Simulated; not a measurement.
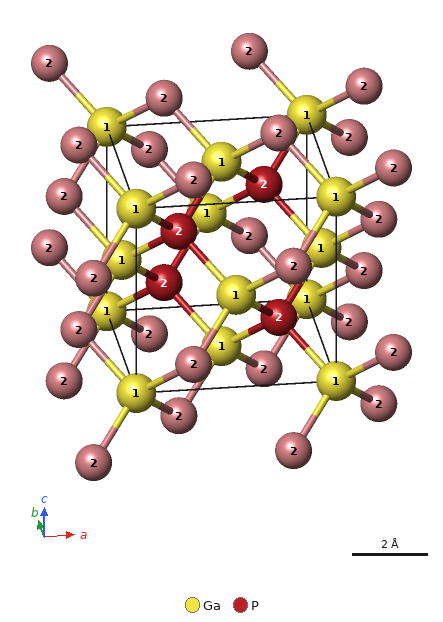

Fig. 1: The structure (ball-and-stick view of the cell 4 times as large as that of the calculation, set on its symmetry axes, seen at an oblique angle; neighbours outside the cell are drawn fainter; atoms are numbered from 1 in the order of the input). Near neighbours in the crystal (not all of them lie inside the picture): Ga has 4 P at 2.36 Å; P has 4 Ga at 2.36 Å.

**GaP: field-gradient calculation**

GaP (F-43m, 2 atoms in the cell), computed with DFT, PBE, plane waves, PAW, no spin polarisation.

Figures and captions count atoms from 1; the log counts them from 0 in places.

What the program printed:
```
Warning: basis.ecutwfc = 350 eV is below the records' recommended 420 eV, and the density's cutoff is lower with it unless basis.ecutrho_ratio is high enough to keep the records' density cutoff: compare with a run at a higher cutoff
Engine: dft, x86_64-unknown-linux-gnu
Pseudopotentials: kind: paw
Pseudopotential: Ga, paw, valence charge 13, recommended cutoff 420 eV (normal), Ga.paw
Pseudopotential: P, paw, valence charge 5, recommended cutoff 420 eV (normal), P.paw
Functional definition: PBE
  parameter kappa = 0.804
  parameter beta = 0.06672455060314922
  exchange = pbe_x(kappa = kappa, mu = beta*pi^2/3)
  correlation = pbe_c(beta = beta)
Crystal: 2 atoms, lattice volume = 40.481 Å³
Basis set: ecut = 350 eV, 609 PW (Γ), exchange–correlation on 48×48×48 points (8 copies of the dense FFT grid, shifted against one another)
Bands: 13, of which v1, the nominal top of the filled ones, is band 9 counted from 1 (8 counted from 0)
Symmetry: 24 space group operations
Space group: F-43m (ITA 216), of the structure as read, at distance tolerance 3.4e-5 Å
k-points: 35 of 729 (time reversal used)
Non-local potential: Ga, projectors of the file, l = 0: 2, l = 1: 2, l = 2: 3, l = 3: 1
Non-local potential: P, projectors of the file, l = 0: 2, l = 1: 2, l = 2: 2
PAW form: soft (Blöchl's): semilocal exchange-correlation on the pseudo side does not see the compensation charge
PAW one-centre angular grid: Ga, 590 points (default); XC on 64 Gauss nodes
PAW one-centre angular grid: P, 110 points (default); XC on 64 Gauss nodes
Initial density: superposition of atomic densities (neutral atoms: chi_scale 0, normalization atom), corrected by the library's trained network
Initial wavefunctions: pseudopotential atomic-orbital guess
Functional: x = pbe(κ = 0.804, μ = 0.2195149727645171), c = pbe(β = 0.06672455060314922)
SCF iter   1: F=—  HF=-4539.536248 eV  |F-HF|=—  |Δ(HF+E_count)|=         —  Δρ=1.68e-3  dr2=1.42e-3  ethr=1.77e-3  ⟨swp⟩=6.3  Hψ=3061  notcnv=0
preconditioner: auto → none  [insulator: Δε(μ)=1.588 eV  Ē_g=15.513 eV  σ=0.020 eV  W_gap=1.00  n_scr=14 (ndim 8)  ℏωp=24.8 eV  f_vac=0.012  D(μ)=0.00/eV (n_scr^D=0)  ε∞_Penn≈3.5]
SCF iter   2: F=—  HF=-4539.535353 eV  |F-HF|=—  |Δ(HF+E_count)|=   8.95e-4  Δρ=1.05e-3  dr2=3.15e-4  ethr=7.87e-6  ⟨swp⟩=2.4  Hψ=1214  notcnv=0
SCF iter   3: F=—  HF=-4539.535250 eV  |F-HF|=—  |Δ(HF+E_count)|=   1.03e-4  Δρ=3.07e-4  dr2=3.22e-5  ethr=1.75e-6  ⟨swp⟩=2.0  Hψ=837  notcnv=0
SCF iter   4: F=—  HF=-4539.535292 eV  |F-HF|=—  |Δ(HF+E_count)|=   4.23e-5  Δρ=1.27e-4  dr2=4.79e-6  ethr=1.79e-7  ⟨swp⟩=2.0  Hψ=586  notcnv=0
SCF iter   5: F=—  HF=-4539.535301 eV  |F-HF|=—  |Δ(HF+E_count)|=   8.83e-6  Δρ=2.42e-5  dr2=2.65e-7  ethr=2.66e-8  ⟨swp⟩=2.0  Hψ=770  notcnv=0
SCF iter   6: F=-4539.535301 eV  HF=-4539.535301 eV  |F-HF|=8.05e-10  |Δ(HF+E_count)|=   3.37e-7  Δρ=8.42e-6  dr2=1.50e-8  ethr=5.56e-10  ⟨swp⟩=7.0  Hψ=2395  notcnv=0
SCF 1 converged in 6 iterations: F = -4539.535301 eV  dr2 = 1.50e-8
  greatest PAW one-centre occupation: 0.994 electrons in one spin orbital (limit 2), on the Ga atom at site 0 (counted from 0), in its partial waves of l = 2
SCF converged after 6 iterations
Free energy (F): -4539.535301 eV
Harris-Foulkes:  -4539.535301 eV  (|F-HF|=8.05e-10)
Internal energy: -4539.535301 eV  (E = F + TS)
E sigma→0 (E₀):  -4539.535301 eV
Fermi energy:    7.878611 eV
--- Per-component energies (eV) ---
  E_band       = -58.330901
  E_kinetic    = 186.260577
  E_local      = -2200.562368  (includes V_loc(G=0)·N_el)
  E_nonlocal   = 459.094699
  E_hartree    = 1017.668655
  E_xc         = -130.775728
  E_vxc        = -119.024911  (∫ρ·V_xc dr)
  E_paw        = -2558.577332  (= ΣΔE_a)
  E_vpaw       = -419.431576  (= ΣTr[D̂ρ^β])
  E_aug_tail   = 0.001140  (compensation charges beyond the density's cutoff)
  E_ewald      = -1312.644944
  E_smearing   = -0.000000  (= −TS)
  E_closure    = -0.000000  (closes the sum)
  Σ components = -4539.535301   (vs F -4539.535301, Δ=0.00e0)
--- Forces (eV/Å), atoms counted from 1 ---
  atom   1  Ga     0.00000000    -0.00000000     0.00000000
  atom   2  P     -0.00000000     0.00000000     0.00000000
  max |Σ_I F_I| component: 5.55e-17 eV/Å
--- Stress (GPa, compression-positive) ---
        2.533654      -0.000000       0.000000
        0.000000       2.533654       0.000000
       -0.000000       0.000000       2.533654
  P = ⅓ Tr σ = 2.5337 GPa (25.337 kbar)
--- PAW observables at the nuclei: V_zz in 10²¹ V/m², potentials from the cell's mean, atoms counted from 1 ---
  atom   1  Ga V_zz =    +0.000000   η = 0.0000   by run symmetry: forbidden   C_q = +0.0000 MHz
            electrostatic potential = -4130.168370 V   contact ρ = none
  atom   2  P  V_zz =    -0.000000   η = 0.0000   by run symmetry: forbidden
            electrostatic potential = -1494.583419 V   contact ρ = none
--- Band table (eV; the first three rows and the last of 35) ---
  k-point 0: bands = ["-7.4565", "-7.4565", "-7.4565", "-7.3570", "-7.3570", "-5.4067", "7.0855", "7.0855", "7.0855", "8.9150", "10.9719", "10.9719", "10.9719"]
  k-point 1: bands = ["-7.4674", "-7.4526", "-7.4526", "-7.3567", "-7.3567", "-5.2460", "5.7075", "6.8996", "6.8996", "9.5183", "11.2576", "11.2576", "11.4034"]
  k-point 2: bands = ["-7.4934", "-7.4438", "-7.4438", "-7.3561", "-7.3561", "-4.7857", "3.6968", "6.5184", "6.5184", "9.3392", "11.7491", "11.7491", "12.9830"]
  k-point 34: bands = ["-7.5546", "-7.4180", "-7.3981", "-7.3720", "-7.3478", "-2.4611", "0.6246", "3.3783", "4.0156", "11.4469", "11.8250", "12.7124", "14.4070"]
--- Löwdin populations: 2 sites ---
  site symbol       q [e]
     0     Ga     12.9500
     1      P      4.9991
  spilling = 0.002828 (of n_electrons = 18.000000)
```

File populations.tsv:
```
# site	symbol	l	j	q
# orbitals = lowdin
# n_electrons = 18.000000
# spilling = 0.002828
0	Ga	0_4S	-	1.081831
0	Ga	1_4P	-	1.884096
0	Ga	2_3D	-	9.984034
1	P	0_3S	-	1.326888
1	P	1_3P	-	3.672254
```

The run was set up as follows.

Input file:
```yaml
crystal:
  lattice:
    - [0.0, 2.72525, 2.72525]
    - [2.72525, 0.0, 2.72525]
    - [2.72525, 2.72525, 0.0]
  atoms:
    - { symbol: Ga, position: [0.0, 0.0, 0.0] }
    - { symbol: P, position: [0.25, 0.25, 0.25] }
kpoints:
  mp_grid: { grid: [9, 9, 9] }
scf:
  occupations: { method: fermi_dirac, width: 0.02 }
hamiltonian:
  xc: pbe
  pseudopotentials: { kind: paw, frozen_core: stored }
output:
  forces: true
  stress: true
  populations: true
  efg: { quadrupole_moments_barn: { Ga: 0.107 } }
basis:
  ecutwfc: "350 eV"
```

Run as:
```bash
dft run input.yaml --threads 1 --pin off --max-ram 3072MiB --backend cpu --events-out ev --progress --plain --runs-dir out
```

Results in brief:

| quantity | value |
| --- | --- |
| outcome | converged |
| space group (tolerance 0.01 Å) | F-43m (216) |
| electrons treated | 18 |
| free energy | −4539.5353 eV |
| Fermi energy | 7.879 eV |
| gap on the k-point mesh | 1.60 eV |
| pressure | 2.53 GPa |
| field gradient V_zz (10²¹ V/m²) | zero at all sites |
| largest force (length of the vector), held atoms and coordinates included | under 0.001 eV/Å |
| hardware | 1 thread of AMD EPYC (Zen 4), 64 GiB of memory available, shared host |
| wall time | 1.2 s |
| peak memory | 0.34 GiB |

Notes:

Settings chosen away from the usual ones: basis.ecutwfc = "350 eV". These settings are looser than, or depart from, a standard set-up, so the numbers are not reference values for this system. The program warns: the cutoff is below the recommended one.
